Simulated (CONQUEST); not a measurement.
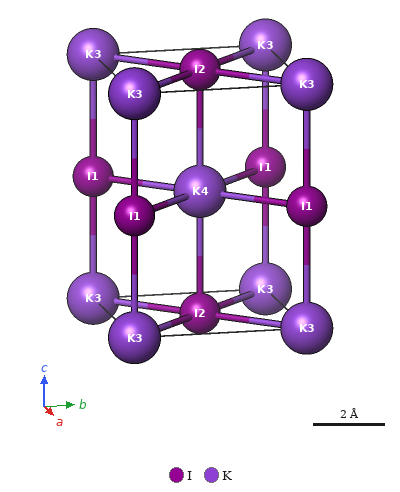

The structure as given in the input (ball-and-stick view of the cell of the calculation, seen slightly off an axis; atoms are numbered from 1 in the order of the input).

# KI: band-structure run

KI (Fm-3m, 4 atoms in the cell), computed with Kohn-Sham DFT of a periodic cell, AM05, PseudoDojo NC PBEsol, no spin polarisation (CONQUEST 1.3).

The structure derives from an entry of the Crystallography Open Database.

**The input**
```
IO.Title KI
IO.Coordinates coords.dat
IO.FractionalAtomicCoords T
IO.Iprint 2
IO.Iprint_init 1
General.NumberOfSpecies 2
General.PseudopotentialType hamann
General.DistanceUnits A
General.FunctionalType -120135
General.DifferentFunctional T
AtomMove.TypeOfRun static
AtomMove.FullStress T
Grid.GridCutoff 100
DM.SolutionMethod diagon
Diag.MPMesh F
Diag.kT 0.00183747
minE.SCTolerance 1e-6
SC.MaxIters 100
minE.SelfConsistent F
General.LoadRho T
Diag.KspaceLines T
Diag.NumKptLines 9
Diag.NumKpts 10
IO.writeDOS T
%block ChemicalSpeciesLabel
1 126.900 I
2 39.100 K
%endblock
%block Diag.KpointLines
0.000000 0.000000 0.000000
0.000000 0.500000 0.000000
0.000000 0.500000 0.000000
0.500000 0.500000 0.000000
0.500000 0.500000 0.000000
0.000000 0.000000 0.000000
0.000000 0.000000 0.000000
0.000000 0.000000 0.500000
0.000000 0.000000 0.500000
0.000000 0.500000 0.500000
0.000000 0.500000 0.500000
0.500000 0.500000 0.500000
0.500000 0.500000 0.500000
0.000000 0.000000 0.500000
0.000000 0.500000 0.000000
0.000000 0.500000 0.500000
0.500000 0.500000 0.000000
0.500000 0.500000 0.500000
%endblock
```

Run as:
```bash
Conquest (self-consistent run, then this one in the same folder)
```

**Log**
```
Simulation cell dimensions:     4.9961 A  x     4.9961 A  x     7.0655 A

      Atomic coordinates (A )
         Atom         X         Y         Z  Species
            1    0.0000    0.0000    6.6760        1
            2    4.7206    4.7206    0.0000        1
            3    0.0000    0.0000    0.0000        2
            4    4.7206    4.7206    6.6760        2
    Using
        This calculation includes non-local pseudopotentials,
         with a maximum core radius of     11.52907648

    Job title: KI
    Job to be run: static calculation

    Ground state search:
      Support functions represented with PAO basis
      1:1 PAO to SF mapping
      Non-spin-polarised electrons
      Solving for the K matrix using diagonalisation
      Using Fermi-Dirac smearing

    Integration grid size:     48 x   48 x   64

    Integration grid spacing:  0.104 A  x 0.104 A  x 0.110 A

    Number of species:  2
    --------------------------------------------------------
    |   #  mass (au)  Charge (e)  SF Rad (A )  NSF  Label  |
    --------------------------------------------------------
    |   1    126.900       7.000        3.643    4  I      |
    |   2     39.100       9.000        6.293    5  K      |
    --------------------------------------------------------

    LibXC version:  6. 2. 2
    Using the GGA functional Armiento & Mattsson 05
    Using the GGA functional Armiento & Mattsson 05

           radial cut-off to be used is taken to be max PAO cut-off radius for this species:    6.503269

           greatest ang. mom. for making density from PAOs:  1

           radial cut-off to be used is taken to be max PAO cut-off radius for this species:   11.529076

           greatest ang. mom. for making density from PAOs:  1
    Minimum blocs/proc is     2304. Maximum blocs/proc is     2304
    set_atom_dens: In set_atomic_density, electrons :      32.000000000000
 matrix_size & matrix_size_padH =           18          18

    Screened ion int: energy:     -64.396818379093 Ha

          Harris-Foulkes Energy            :       -85.946181550259041 Ha
          (TS=0 as O(N) or entropic contribution is negligible)
          DFT Total Energy                 :       -85.872985838045579 Ha
          Total number of electrons        :        32.000036676989737
      | Number of electrons      =        32.000037
      |* band energy as 2Tr[K.H] =       -18.930416264341410 Ha
      |  screened ion-ion energy =       -64.396818379092565 Ha
      |  Ha correction           =        -0.245990017417776 Ha
      |  XC correction           =        -2.372956889407300 Ha
      |* Harris-Foulkes energy   =       -85.946181550259041 Ha
      |* DFT total energy        =       -85.872985838045579 Ha
      |  estimated accuracy      =        -0.073195712213462 Ha
    get_E_and_F: Change in energy during last step of electronic optimisation:  0.00000E+00

    BIBLIOGRAPHY: Please consider citing the following references in the conquest.bib file

    CONQUEST:         Bowler2002pt, Miyazaki2004, Nakata2020
    Basis:            Bowler2019
    DM:               Bowler:2006xr
    Pseudopotentials: Hamann2013, Bowler2019
    XC references from LibXC:
      R. Armiento and A. E. Mattsson.,  Phys. Rev. B 72, 085108 (2005)
      R. Armiento and A. E. Mattsson.,  Phys. Rev. B 72, 085108 (2005)

    Warnings written to file Conquest_warnings; please check
```

**Results in brief**

- outcome: converged
- space group (tolerance 0.01 Å): Fm-3m (225)
- electrons treated: 32
- Fermi energy of the self-consistent step: −2.946 eV
- gap on the band path: 3.76 eV
- hardware: 1 thread of Intel Xeon @ 2.50GHz (Skylake/Cascade Lake), 16 GiB of memory available, shared host
- wall time: 5.4 s
- peak memory: 0.26 GiB

**Notes**

Further notes kept with the run: read_and_write: Functional in input file differs to pseudopotential but proceeding: -120135 -116133. Points of doubt noted for this run: output prints bohr positions as angstrom; potential of other functional; small atomic basis.
